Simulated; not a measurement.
# Where V_Ga-Bi_N puts its levels in the gap of GaN (F-43m)

Aim: at which Fermi levels does V_Ga-Bi_N in GaN (F-43m) change its charge? The model is a cell of 54 host atoms with 1 site emptied and Bi put on another atom's site.

Method: place-levels on r2SCAN runs: charge-transition levels and formation energies with image-charge correction and potential alignment at the atomic sites; PAW set soft_1.

## Step 1: Set-up

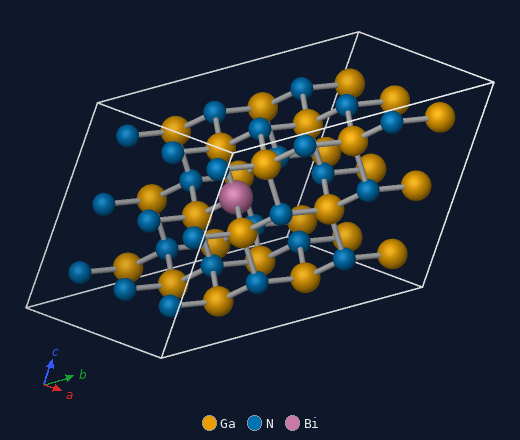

Start, viewed slightly off an axis; gallium orange, nitrogen blue, bismuth pink.

The cell holds 53 atoms: 26 Ga, 26 N and 1 Bi. Cell: a = 9.542 Å, b = 9.542 Å, c = 9.542 Å, α = 60.0°, β = 60.0°, γ = 60.0°. It derives from GaN (space group F-43m). Nearest the centre at fractional (0.375, 0.542, 0.708): Bi30 at 0.97 Å, Ga46 at 2.45 Å, N34 at 2.45 Å, Ga29 at 2.45 Å, Ga25 at 2.45 Å, N18 at 2.45 Å, N35 at 2.45 Å, N28 at 3.33 Å.

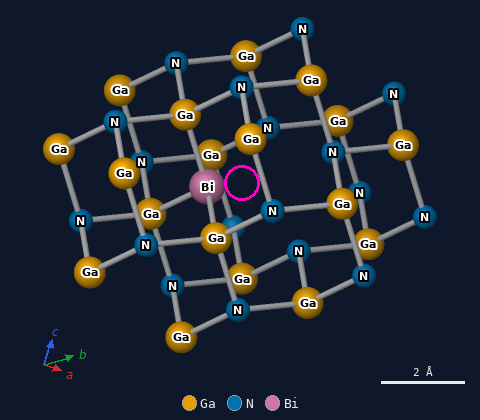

The atoms within 5 Å of the centre. A ring marks the centre wherever it is empty.

Structure file:

```xyz
53
Lattice="0.0000 6.7473 6.7473 6.7473 0.0000 6.7473 6.7473 6.7473 0.0000" Properties=species:S:1:pos:R:3 pbc="T T T"
Ga    0.0000    0.0000    0.0000
N     1.1245    1.1245    1.1245
Ga    2.2491    2.2491    0.0000
N     3.3736    3.3736    1.1245
Ga    4.4982    4.4982    0.0000
N     5.6227    5.6227    1.1245
Ga    2.2491    0.0000    2.2491
N     3.3736    1.1245    3.3736
Ga    4.4982    2.2491    2.2491
N     5.6227    3.3736    3.3736
Ga    6.7473    4.4982    2.2491
N     7.8718    5.6227    3.3736
Ga    4.4982    0.0000    4.4982
N     5.6227    1.1245    5.6227
Ga    6.7473    2.2491    4.4982
N     7.8718    3.3736    5.6227
Ga    8.9964    4.4982    4.4982
N    10.1209    5.6227    5.6227
Ga    0.0000    2.2491    2.2491
N     1.1245    3.3736    3.3736
Ga    2.2491    4.4982    2.2491
N     3.3736    5.6227    3.3736
Ga    4.4982    6.7473    2.2491
N     5.6227    7.8718    3.3736
Ga    2.2491    2.2491    4.4982
N     3.3736    3.3736    5.6227
Ga    4.4982    4.4982    4.4982
N     5.6227    5.6227    5.6227
Ga    6.7473    6.7473    4.4982
Bi    7.8718    7.8718    5.6227
Ga    4.4982    2.2491    6.7473
N     5.6227    3.3736    7.8718
Ga    6.7473    4.4982    6.7473
N     7.8718    5.6227    7.8718
N    10.1209    7.8718    7.8718
Ga    0.0000    4.4982    4.4982
N     1.1245    5.6227    5.6227
Ga    2.2491    6.7473    4.4982
N     3.3736    7.8718    5.6227
Ga    4.4982    8.9964    4.4982
N     5.6227   10.1209    5.6227
Ga    2.2491    4.4982    6.7473
N     3.3736    5.6227    7.8718
Ga    4.4982    6.7473    6.7473
N     5.6227    7.8718    7.8718
Ga    6.7473    8.9964    6.7473
N     7.8718   10.1209    7.8718
Ga    4.4982    4.4982    8.9964
N     5.6227    5.6227   10.1209
Ga    6.7473    6.7473    8.9964
N     7.8718    7.8718   10.1209
Ga    8.9964    8.9964    8.9964
N    10.1209   10.1209   10.1209
```

Screening for the image-charge correction: ε∞ = 6.00, ε0 = 10.56, computed on the host (DFPT, PBEsol, on the r2SCAN cell), and a cell off the functional's own equilibrium shifts the ionic part.

The cell's shortest repeat is 9.5 Å.

## Step 2: The runs of each charge state

Levels follow from differences of total energies between charge states, each relaxed by itself.

Each atom starts 0.05 Å or so off its site in a random direction: a symmetric start keeps its symmetry, and would miss off-centre moves and Jahn–Teller distortions. Forces are taken on a 2×2×2 shifted mesh. The cell holds 3 electrons more than the neutral one, with a uniform background that keeps it neutral on the whole.

The sampling was tested on the host first: at the k-points planned (1x1x1 shifted 0.25 0.25 0.25) its energy lies 0.067 eV an atom from the dense-mesh value, so the final energies take a denser sampling.

One of the inputs; charge, spin and start change from state to state.

The input, qm3.relax/input.yaml:

```yaml
crystal:
  lattice:
    - [0.0, 6.74729083, 6.74729083]
    - [6.74729083, 0.0, 6.74729083]
    - [6.74729083, 6.74729083, 0.0]
  atoms:
    - { symbol: Ga, position: [0.0, 0.0, 0.0] }
    - { symbol: "N", position: [0.08333333, 0.08333333, 0.08333333] }
    - { symbol: Ga, position: [0.0, 0.0, 0.33333333] }
    - { symbol: "N", position: [0.08333333, 0.08333333, 0.41666667] }
    - { symbol: Ga, position: [0.0, 0.0, 0.66666667] }
    - { symbol: "N", position: [0.08333333, 0.08333333, 0.75] }
    - { symbol: Ga, position: [0.0, 0.33333333, 0.0] }
    - { symbol: "N", position: [0.08333333, 0.41666667, 0.08333333] }
    - { symbol: Ga, position: [0.0, 0.33333333, 0.33333333] }
    - { symbol: "N", position: [0.08333333, 0.41666667, 0.41666667] }
    - { symbol: Ga, position: [0.0, 0.33333333, 0.66666667] }
    - { symbol: "N", position: [0.08333333, 0.41666667, 0.75] }
    - { symbol: Ga, position: [0.0, 0.66666667, 0.0] }
    - { symbol: "N", position: [0.08333333, 0.75, 0.08333333] }
    - { symbol: Ga, position: [0.0, 0.66666667, 0.33333333] }
    - { symbol: "N", position: [0.08333333, 0.75, 0.41666667] }
    - { symbol: Ga, position: [0.0, 0.66666667, 0.66666667] }
    - { symbol: "N", position: [0.08333333, 0.75, 0.75] }
    - { symbol: Ga, position: [0.33333333, 0.0, 0.0] }
    - { symbol: "N", position: [0.41666667, 0.08333333, 0.08333333] }
    - { symbol: Ga, position: [0.33333333, 0.0, 0.33333333] }
    - { symbol: "N", position: [0.41666667, 0.08333333, 0.41666667] }
    - { symbol: Ga, position: [0.33333333, 0.0, 0.66666667] }
    - { symbol: "N", position: [0.41666667, 0.08333333, 0.75] }
    - { symbol: Ga, position: [0.33333333, 0.33333333, 0.0] }
    - { symbol: "N", position: [0.41666667, 0.41666667, 0.08333333] }
    - { symbol: Ga, position: [0.33333333, 0.33333333, 0.33333333] }
    - { symbol: "N", position: [0.41666667, 0.41666667, 0.41666667] }
    - { symbol: Ga, position: [0.33333333, 0.33333333, 0.66666667] }
    - { symbol: Bi, position: [0.41666667, 0.41666667, 0.75] }
    - { symbol: Ga, position: [0.33333333, 0.66666667, 0.0] }
    - { symbol: "N", position: [0.41666667, 0.75, 0.08333333] }
    - { symbol: Ga, position: [0.33333333, 0.66666667, 0.33333333] }
    - { symbol: "N", position: [0.41666667, 0.75, 0.41666667] }
    - { symbol: "N", position: [0.41666667, 0.75, 0.75] }
    - { symbol: Ga, position: [0.66666667, 0.0, 0.0] }
    - { symbol: "N", position: [0.75, 0.08333333, 0.08333333] }
    - { symbol: Ga, position: [0.66666667, 0.0, 0.33333333] }
    - { symbol: "N", position: [0.75, 0.08333333, 0.41666667] }
    - { symbol: Ga, position: [0.66666667, 0.0, 0.66666667] }
    - { symbol: "N", position: [0.75, 0.08333333, 0.75] }
    - { symbol: Ga, position: [0.66666667, 0.33333333, 0.0] }
    - { symbol: "N", position: [0.75, 0.41666667, 0.08333333] }
    - { symbol: Ga, position: [0.66666667, 0.33333333, 0.33333333] }
    - { symbol: "N", position: [0.75, 0.41666667, 0.41666667] }
    - { symbol: Ga, position: [0.66666667, 0.33333333, 0.66666667] }
    - { symbol: "N", position: [0.75, 0.41666667, 0.75] }
    - { symbol: Ga, position: [0.66666667, 0.66666667, 0.0] }
    - { symbol: "N", position: [0.75, 0.75, 0.08333333] }
    - { symbol: Ga, position: [0.66666667, 0.66666667, 0.33333333] }
    - { symbol: "N", position: [0.75, 0.75, 0.41666667] }
    - { symbol: Ga, position: [0.66666667, 0.66666667, 0.66666667] }
    - { symbol: "N", position: [0.75, 0.75, 0.75] }
  host:
    repeats: [3, 3, 3]
    atoms:
      - { symbol: Ga, position: [0.0, 0.0, 0.0] }
      - { symbol: "N", position: [0.25, 0.25, 0.25] }
total_charge: -3
basis:
  ecutwfc: 500
  xc_grid: 2
hamiltonian:
  xc: r2scan
  pseudopotentials: { kind: paw, paw: { folder: soft_1 } }
kpoints:
  mp_grid: { grid: [2, 2, 2], shift: [0.5, 0.5, 0.5] }
scf:
  occupations: { method: fixed }
  max_iter: 80
output:
  forces: true
  charged_corrections:
    epsilon: 6.0
    static_epsilon: 10.56
    defect_position: [0.375, 0.541667, 0.708333]
relax:
  f_tol: 0.02
  max_steps: 80
  random_displacement: { amplitude: 0.05, seed: 603 }
checkpoint:
  write: "../qm3.relax.run"
  compress: false
  write_wavefunctions: true
  write_every: 100000
```

Command:

```console
$ dft run input.yaml --threads 4 --pin off --max-ram 15073MiB --backend cpu --events-out ev --progress --plain --runs-dir out
```

The run of this state that the levels use, under r2SCAN:

The input, qm3.point/input.yaml:

```yaml
crystal:
  checkpoint: "../qm3.relax.run"
  host: checkpoint
total_charge: -3
basis:
  ecutwfc: 500
  xc_grid: 2
hamiltonian:
  xc: r2scan
  pseudopotentials: { kind: paw, paw: { folder: soft_1 } }
kpoints:
  mp_grid: { grid: [2, 2, 2], shift: [0.5, 0.5, 0.5] }
scf:
  occupations: { method: fixed }
  max_iter: 80
output:
  forces: true
  eigenvalues: true
  charged_corrections:
    epsilon: 6.0
    static_epsilon: 10.56
    defect_position: [0.375, 0.541667, 0.708333]
  eigenstates: { localisation: true }
  populations: true
checkpoint:
  read: "../qm3.relax.run"
  write: "../qm3.point.run"
  compress: false
  write_wavefunctions: false
  write_every: 100000
```

Relaxations under r2SCAN at a 2×2×2 shifted mesh; times on 4 threads of Arm Neoverse V2, shared host:

```csv
charge,moment (μB),occupations,outcome,steps,largest displacement against the far atoms (Å),time
−3,0,fixed,converged,10,1.22,7.8 min
−3,2,fixed,converged,8,1.10,16 min
−2,1,fixed,converged,17,1.13,30 min
−1,0,fixed,converged,9,1.06,7.3 min
−1,2,fixed,converged,14,1.52,25 min
0,1,fixed,converged,19,1.68,36 min
+1,0,fixed,converged,14,1.78,10 min
+1,2,fixed,converged,13,1.56,24 min
```

Single points under r2SCAN at a 2×2×2 shifted mesh; times on 4 threads of Arm Neoverse V2, shared host:

```csv
charge,moment (μB),occupations,outcome,time
−3,0,fixed,converged,41 s
−3,2,fixed,converged,1.7 min
−2,1,fixed,converged,94 s
−1,0,fixed,converged,43 s
−1,2,fixed,converged,1.7 min
0,1,fixed,converged,95 s
+1,0,fixed,converged,40 s
+1,2,fixed,converged,89 s
```

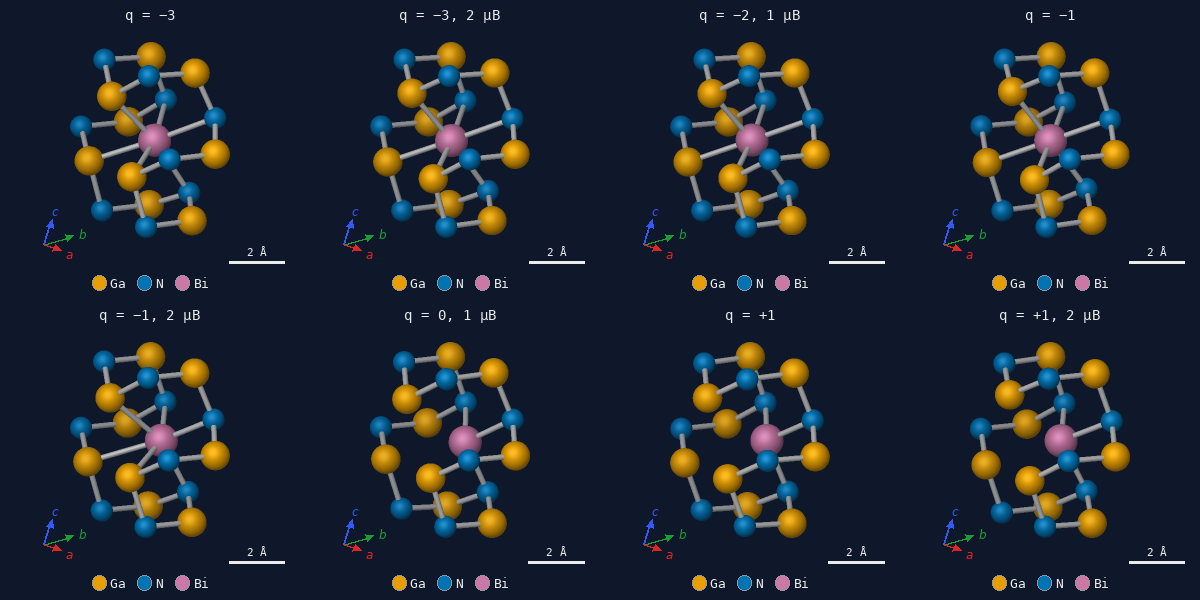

The structures near the centre after relaxation with r2SCAN, by charge.

Distances (Å) from the ideal centre to the nearest atoms after relaxation with r2SCAN:

```csv
charge,moment (μB),1.,2.,3.,4.,5.,6.
−3,0,Bi 0.21,Ga 2.43,Ga 2.43,Ga 2.43,N 2.69,N 2.70
−3,2,Bi 0.10,Ga 2.51,Ga 2.51,Ga 2.52,N 2.61,N 2.63
−2,1,Bi 0.13,Ga 2.48,Ga 2.50,Ga 2.51,N 2.60,N 2.62
−1,0,Bi 0.07,N 2.51,N 2.53,N 2.54,Ga 2.55,Ga 2.55
−1,2,Bi 0.52,Ga 2.43,Ga 2.43,Ga 2.44,N 2.62,N 2.63
0,1,Bi 0.68,Ga 2.44,Ga 2.45,Ga 2.47,N 2.59,N 2.60
+1,0,Bi 0.77,Ga 2.51,Ga 2.51,Ga 2.51,N 2.60,N 2.60
+1,2,Bi 0.55,N 2.53,N 2.55,Ga 2.56,N 2.56,Ga 2.59
```

(Part 1 of 2 ends here.)

[Logs are printed without paths, hosts, clocks, repeated set-up lines and the standing remarks that a program may print on its own settings, such as how far it seeks lower states.]

[Hosts, paths, dates, database ids (printed as entryN), source tags and the programs' standing remarks are cut or masked in the printed files.]

[Where a table of states has a column of steps, it counts the stored structures, which are thinned; the runs took as many ionic steps or more.]

[A defect's name tells the site on which it was built; relaxed atoms can leave that site.]

[For some hosts the program warned that the k-mesh of the response run may be too coarse for force constants and the static dielectric constant; such warnings are not shown here.]
